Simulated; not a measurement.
**Run report: VS, single-point calculation**

System: VS (P6₃/mmc, 4 atoms in the cell).
Method: DFT LDA, scalar-relativistic, plane waves, PAW, spin-polarised.

The structure derives from an entry of the Crystallography Open Database.

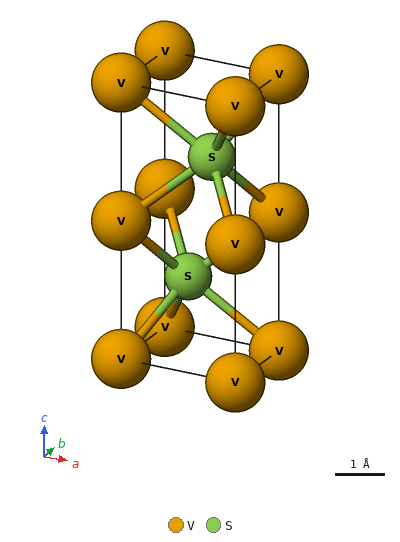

*The input geometry (ball-and-stick view of the cell of the calculation, seen slightly off an axis). An atom can appear more than once, as a periodic image.*

**Input**
```yaml
crystal:
  lattice:
    - [3.3399977888, 0.0, 0.0]
    - [-1.6699988943, 2.8925229336, 0.0]
    - [0.0, 0.0, 5.7849998064]
  atoms:
    - { symbol: V, position: [0.0, 0.0, 0.0], spin: 3.0 }
    - { symbol: V, position: [0.0, 0.0, 0.5], spin: 3.0 }
    - { symbol: S, position: [0.3333333333, 0.6666666667, 0.25] }
    - { symbol: S, position: [0.6666666667, 0.3333333333, 0.75] }
basis:
  ecutwfc: 420
  ecutrho_ratio: 4
kpoints:
  mp_grid: { grid: [12, 12, 6] }
hamiltonian:
  xc: lda
scf:
  occupations: { method: gaussian, width: 0.05 }
output:
  forces: true
  stress: true
  eigenvalues: true
  populations: true
magnetization:
  spin_polarized: true
```

Hardware: 4 threads of Arm Neoverse V1, 24 GiB of memory available, shared host.

Run as:
```bash
dft run input.yaml --threads 4 --pin off --max-ram 9216MiB --backend cpu --events-out ev --progress --plain --runs-dir out
```

**What the program printed**
```
Engine: dft, aarch64-unknown-linux-gnu
Pseudopotentials: kind: paw
Pseudopotential: V, paw, valence charge 13, recommended cutoff 420 eV (normal), V.paw
Pseudopotential: S, paw, valence charge 6, recommended cutoff 420 eV (normal), S.paw
Functional definition: SPW92
  exchange = slater_x
  correlation = pw_c
Crystal: 4 atoms, lattice volume = 55.889 Å³
Basis set: ecut = 420 eV, 1135 PW (Γ)
Bands: 27, of which v1, the nominal top of the filled ones, is band 19 counted from 1 (18 counted from 0)
Symmetry: 24 space group operations
Space group: P63/mmc (ITA 194), of the structure as read, at distance tolerance 3.8e-5 Å
Magnetic group: BNS 194.263 (UNI 1493), of the structure as read, at distance tolerance 3.8e-5 Å
k-points: 76 of 864
Non-local potential: V, projectors of the file, l = 0: 3, l = 1: 2, l = 2: 3, l = 3: 1
Non-local potential: S, projectors of the file, l = 0: 2, l = 1: 2, l = 2: 2
PAW form: soft (Blöchl's): semilocal exchange-correlation on the pseudo side does not see the compensation charge
PAW frozen core: V, regenerated for the run's functional, and the local potential with it (the file was generated under x = pbe(κ = 0.804, μ = 0.2195149727645171), c = pbe(β = 0.06672455060314922))
PAW frozen core: S, regenerated for the run's functional, and the local potential with it (the file was generated under x = pbe(κ = 0.804, μ = 0.2195149727645171), c = pbe(β = 0.06672455060314922))
PAW one-centre angular grid: V, 590 points (default); XC on 64 Gauss nodes
PAW one-centre angular grid: S, 110 points (default); XC on 64 Gauss nodes
Initial density: superposition of atomic densities (chi_scale 0.1, normalization cell, long waves kept (reshape's long-wave potential 0.00 eV rms))
Starting moments: Σ|m| = 6 μB on 2 of 4 sites
Initial wavefunctions: pseudopotential atomic-orbital guess
Functional: x = slater, c = lda
iter 1 solved again at ethr=2.06e-3 eV; its pass at ethr=3.10e-3 eV (dr2=7.83e-1 eV) is discarded
SCF iter   1: F=—  HF=-7463.784257 eV  |F-HF|=—  |Δ(HF+E_count)|=         —  Δρ=1.33e-1 (↑1.16e-1 ↓1.33e-1)  dr2=7.86e-1  dr2_m=7.75e0  M=0.965 μB ∫|m|=1.165 μB  β_m=0.30  ethr=2.06e-3  ⟨swp⟩=1.0  Hψ=21408  notcnv=0
Mixer restart at iter 1: flushing history
preconditioner: auto → Kerker (q_TF=auto, 2.558 Å⁻¹)  [metal: Δε(μ)=0.014 eV  Ē_g=8.100 eV  σ=0.050 eV  W_gap=0.15  n_scr=22 (ndim 8)  ℏωp=23.3 eV  f_vac=0.000  D(μ)=3.73/eV (n_scr^D=36)]
spin=Collinear: Kerker preconditioning applied to the charge; magnetization (m = ρ↑ − ρ↓) channel mixes plain (no charge-response kernel on spin).
SCF iter   2: F=—  HF=-7463.724004 eV  |F-HF|=—  |Δ(HF+E_count)|=   6.03e-2  Δρ=9.68e-2 (↑8.27e-2 ↓9.68e-2)  dr2=5.93e-1  dr2_m=4.04e0  M=0.915 μB ∫|m|=1.066 μB  β_m=0.65  ethr=2.06e-3  ⟨swp⟩=2.0  Hψ=5478  notcnv=0
SCF iter   3: F=—  HF=-7463.859806 eV  |F-HF|=—  |Δ(HF+E_count)|=   1.36e-1  Δρ=1.39e-2 (↑1.39e-2 ↓1.23e-2)  dr2=4.42e-2  dr2_m=7.88e-2  M=0.311 μB ∫|m|=0.349 μB  β_m=0.78  ethr=1.56e-3  ⟨swp⟩=2.8  Hψ=7660  notcnv=0  defer=103
SCF iter   4: F=—  HF=-7463.829956 eV  |F-HF|=—  |Δ(HF+E_count)|=   2.98e-2  Δρ=3.54e-3 (↑3.54e-3 ↓1.67e-3)  dr2=6.35e-3  dr2_m=2.37e-3  M=0.082 μB ∫|m|=0.092 μB  β_m=0.89  ethr=1.16e-4  ⟨swp⟩=2.1  Hψ=8428  notcnv=0  defer=204
SCF iter   5: F=—  HF=-7463.844277 eV  |F-HF|=—  |Δ(HF+E_count)|=   1.43e-2  Δρ=2.30e-3 (↑2.30e-3 ↓9.46e-4)  dr2=2.43e-3  dr2_m=1.11e-3  M=0.048 μB ∫|m|=0.052 μB  β_m=0.95  ethr=1.67e-5  ⟨swp⟩=2.0  Hψ=5505  notcnv=0  defer=204
SCF iter   6: F=—  HF=-7463.844312 eV  |F-HF|=—  |Δ(HF+E_count)|=   3.51e-5  Δρ=1.45e-3 (↑7.75e-4 ↓1.45e-3)  dr2=2.40e-3  dr2_m=7.42e-5  M=0.024 μB ∫|m|=0.025 μB  β_m=0.72  ethr=6.41e-6  ⟨swp⟩=2.0  Hψ=7918  notcnv=0  defer=205
SCF iter   7: F=—  HF=-7463.844456 eV  |F-HF|=—  |Δ(HF+E_count)|=   1.44e-4  Δρ=6.56e-4 (↑5.30e-4 ↓6.56e-4)  dr2=2.02e-5  dr2_m=1.75e-4  M=0.008 μB ∫|m|=0.009 μB  β_m=0.86  ethr=6.31e-6  ⟨swp⟩=3.0  Hψ=7910  notcnv=0  defer=204
SCF iter   8: F=—  HF=-7463.844406 eV  |F-HF|=—  |Δ(HF+E_count)|=   4.96e-5  Δρ=1.93e-4 (↑1.14e-4 ↓1.93e-4)  dr2=1.32e-5  dr2_m=1.09e-5  M=-0.005 μB ∫|m|=0.005 μB  β_m=0.88  ethr=5.33e-8  ⟨swp⟩=2.5  Hψ=6269  notcnv=0  defer=204
SCF iter   9: F=—  HF=-7463.844411 eV  |F-HF|=—  |Δ(HF+E_count)|=   4.82e-6  Δρ=4.46e-5 (↑2.51e-5 ↓4.46e-5)  dr2=5.68e-7  dr2_m=5.70e-7  M=-0.001 μB ∫|m|=0.001 μB  β_m=0.94  ethr=3.46e-8  ⟨swp⟩=2.2  Hψ=5606  notcnv=0  defer=204
SCF iter  10: F=—  HF=-7463.844411 eV  |F-HF|=—  |Δ(HF+E_count)|=   1.50e-7  Δρ=1.50e-5 (↑1.50e-5 ↓1.49e-5)  dr2=9.63e-9  dr2_m=1.12e-7  M=-0.000 μB ∫|m|=0.001 μB  β_m=0.97  ethr=1.49e-9  ⟨swp⟩=2.0  Hψ=5673  notcnv=0  defer=204
SCF iter  11: F=—  HF=-7463.844411 eV  |F-HF|=—  |Δ(HF+E_count)|=   1.34e-8  Δρ=6.23e-6 (↑6.23e-6 ↓4.69e-6)  dr2=1.98e-9  dr2_m=1.51e-8  M=-0.000 μB ∫|m|=0.000 μB  β_m=0.98  ethr=2.53e-11  ⟨swp⟩=2.2  Hψ=6831  notcnv=0  defer=204
SCF iter  12: F=—  HF=-7463.844411 eV  |F-HF|=—  |Δ(HF+E_count)|=   2.61e-9  Δρ=9.95e-7 (↑9.95e-7 ↓8.06e-7)  dr2=1.26e-10  dr2_m=3.76e-10  M=-0.000 μB ∫|m|=0.000 μB  β_m=0.99  ethr=5.22e-12  ⟨swp⟩=2.1  Hψ=5956  notcnv=0  defer=204
SCF iter  13: F=-7463.844411 eV  HF=-7463.844411 eV  |F-HF|=3.64e-12  |Δ(HF+E_count)|=  1.82e-12  Δρ=1.40e-7 (↑7.40e-8 ↓1.40e-7)  dr2=7.42e-12  dr2_m=3.78e-12  M=-0.000 μB ∫|m|=0.000 μB  ethr=1.00e-12  ⟨swp⟩=5.7  Hψ=13491  notcnv=0
SCF 1 converged in 13 iterations: F = -7463.844411 eV  dr2 = 7.42e-12
  greatest PAW one-centre occupation: 1.000 electrons in one spin orbital (limit 2), on the V atom at site 1 (counted from 0), in its partial waves of l = 0
```

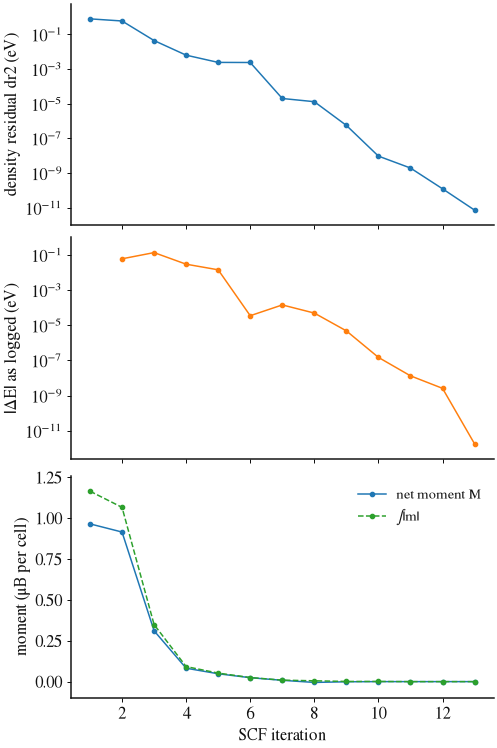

*Convergence of the self-consistent field: density residual dr2, size of the energy change and magnetic moment against the SCF iteration.*

The residual falls at every step. The net moment goes from 1.0 to 0.0 μB per cell, and ∫|m| falls to zero.

```
WARN: the starting moments were not kept: the SCF closed with an absolute magnetisation of 1.8e-5 μB, where they sum to 6 μB in size (2 sites). That is at most 0.1 of that sum. Measured as dr2_m measures the in/out step, that magnetisation stands 1.1e-10 eV from none, at or under the dr2_threshold of 1.0e-7 eV: it is no larger than a step whose dr2_m would equal this threshold. The system may hold no moment; this SCF shows only that its start led to no more than that. To try another start: raise the starting moments (crystal.atoms[].spin, magnetization.per_species, magnetization.initial_magnetization, or on a non-collinear deck that types none of these the spinor_matrix: blocks that start its atoms; where the total moment is fixed, keep their sum and leave initial_magnetization as it is; typed ones take the place of any that the run laid by itself, positive ones on a crystal's lanthanoids without a Hubbard term where scf.initial_density.shell_occupations: [] is typed) or, if the notice of its spin-set hold's release reads "site moments contracting" or "site moments show no strong build", lengthen the hold (scf.mixing.spin_hold: { on: { confirm: 4 } }). Each may lead to a state that holds a moment. A second SCF, from the converged charge density, with the starting moments and any scf.initial_density.shell_occupations laid on it anew, would have followed, and was not run: the deck does not ask for one (magnetization.retry_lost_moments is false, the default). To let it run, set magnetization.retry_lost_moments: true and run the deck again, where that key's refused combinations let it; where memory then withholds it, that run's warning says so.
SCF converged after 13 iterations
Magnetization: -0.0000 μB (19.0000 up, 19.0000 down)
Absolute magnetization: 0.0000 μB (∫|ρ↑−ρ↓|, with the PAW one-centre terms)
Spin contamination: 0.0000 ħ² per cell (⟨S²⟩ above its minimum at these occupations)
Per-site moments (μB) at R_I (Å): [(-7.419246140476125e-6, 0.9943019084295731), (-7.419246140468479e-6, 0.9943019084295731), (-1.966446151342248e-8, 0.9943019084295731), (-1.9664461403604312e-8, 0.9943019084295731)]
Free energy (F): -7463.844411 eV
Harris-Foulkes:  -7463.844411 eV  (|F-HF|=3.64e-12)
Internal energy: -7463.838018 eV  (E = F + TS)
E sigma→0 (E₀):  -7463.841215 eV
Entropy (-TS):   -0.006393 eV (-1.598 meV/atom)
Fermi energy:    14.149734 eV
--- Per-component energies (eV) ---
  E_band       = -304.723467
  E_kinetic    = 893.934981
  E_local      = -2395.111335  (includes V_loc(G=0)·N_el)
  E_nonlocal   = -21.399887
  E_hartree    = 1069.134426
  E_xc         = -453.734486
  E_vxc        = -508.661028  (∫ρ·V_xc dr)
  E_paw        = -3263.107835  (= ΣΔE_a)
  E_vpaw       = -411.755649  (= ΣTr[D̂ρ^β])
  E_aug_tail   = 0.000499  (compensation charges beyond the density's cutoff)
  E_ewald      = -3294.553075
  E_core_change = 0.998695  (= ΣΔE_core)
  E_smearing   = -0.006393  (= −TS)
  E_closure    = 0.000000  (closes the sum)
  Σ components = -7463.844411   (vs F -7463.844411, Δ=0.00e0)
--- Forces (eV/Å), atoms counted from 1 ---
  atom   1  V     -0.00000000     0.00000000    -0.00000000
  atom   2  V      0.00000000     0.00000000     0.00000000
  atom   3  S      0.00000000     0.00000000    -0.00000000
  atom   4  S     -0.00000000    -0.00000000     0.00000000
  max |Σ_I F_I| component: 1.39e-17 eV/Å
--- Stress (GPa, compression-positive) ---
      -19.042013      -0.000000      -0.000000
       -0.000000     -19.042013      -0.000000
       -0.000000      -0.000000      -4.360908
  P = ⅓ Tr σ = -14.1483 GPa (-141.483 kbar)
--- Band table (eV; the first three rows and the last of 152) ---
  k-point 0 ↑: bands = ["-49.8278", "-49.8003", "-24.1894", "-24.0005", "-24.0005", "-23.9718", "-23.9718", "-23.9162", "-1.9467", "-0.1488", "5.9718", "9.3540", "9.3540", "11.6030", "11.6594", "12.2142", "12.2142", "13.0808", "13.0808", "13.0853", "13.0853", "14.8490", "14.8490", "16.0795", "17.8180", "17.8180", "17.8866"]
  k-point 1 ↑: bands = ["-49.8260", "-49.8021", "-24.1714", "-23.9986", "-23.9986", "-23.9737", "-23.9737", "-23.9348", "-1.8551", "-0.3176", "6.2814", "9.4527", "9.4527", "10.6638", "11.6318", "11.6318", "12.3718", "13.1598", "13.1598", "13.6704", "13.6704", "14.8040", "14.8040", "15.6143", "17.5940", "17.5940", "18.3152"]
  k-point 2 ↑: bands = ["-49.8209", "-49.8072", "-24.1221", "-23.9933", "-23.9933", "-23.9855", "-23.9790", "-23.9790", "-1.5912", "-0.7238", "7.1018", "9.4755", "9.7457", "9.7457", "10.8666", "10.8666", "13.0681", "13.3842", "13.3842", "13.9915", "13.9915", "14.7459", "15.1783", "15.1783", "16.9746", "16.9746", "19.1186"]
  k-point 75 ↓: bands = ["-49.8043", "-49.8043", "-24.0550", "-24.0550", "-24.0520", "-24.0520", "-24.0331", "-24.0331", "0.1837", "0.1837", "7.3507", "7.3507", "8.0740", "8.0740", "9.0133", "9.0133", "13.4174", "13.4174", "14.4186", "14.4186", "15.1638", "15.1638", "15.2172", "15.2172", "17.6920", "17.6920", "19.8455"]
--- Löwdin populations: 4 sites ---
  site symbol       q [e]    m [muB]
     0      V     12.5856    -0.0000
     1      V     12.5856    -0.0000
     2      S      6.1997     0.0000
     3      S      6.1997     0.0000
  spilling = 0.011304 (of n_electrons = 38.000000)
```

**File populations.tsv**
```
# site	symbol	l	j	q_up	q_dn
# orbitals = lowdin
# n_electrons = 38.000000
# spilling = 0.011304
0	V	0_3S	-	0.995448	0.995448
0	V	0_4S	-	0.231930	0.231930
0	V	1_3P	-	2.996949	2.996949
0	V	2_3D	-	2.068456	2.068465
1	V	0_3S	-	0.995448	0.995448
1	V	0_4S	-	0.231930	0.231930
1	V	1_3P	-	2.996949	2.996949
1	V	2_3D	-	2.068456	2.068465
2	S	0_3S	-	0.829108	0.829108
2	S	1_3P	-	2.270718	2.270717
3	S	0_3S	-	0.829108	0.829108
3	S	1_3P	-	2.270718	2.270717
```

**Summary**

- outcome: converged
- space group (tolerance 0.01 Å): P6₃/mmc (194)
- electrons treated: 38
- free energy: −7463.8444 eV
- Fermi energy: 14.150 eV
- gap on the k-point mesh: none (metallic)
- net moment of the cell: 0.00 μB
- integrated absolute moment: 0.00 μB
- pressure: −14.15 GPa
- largest force (length of the vector): under 0.001 eV/Å
- wall time: 5.9 s (CPU time 22 s)
- peak memory: 0.49 GiB

**Remarks**

Warnings of the run: some starting moments were not kept.
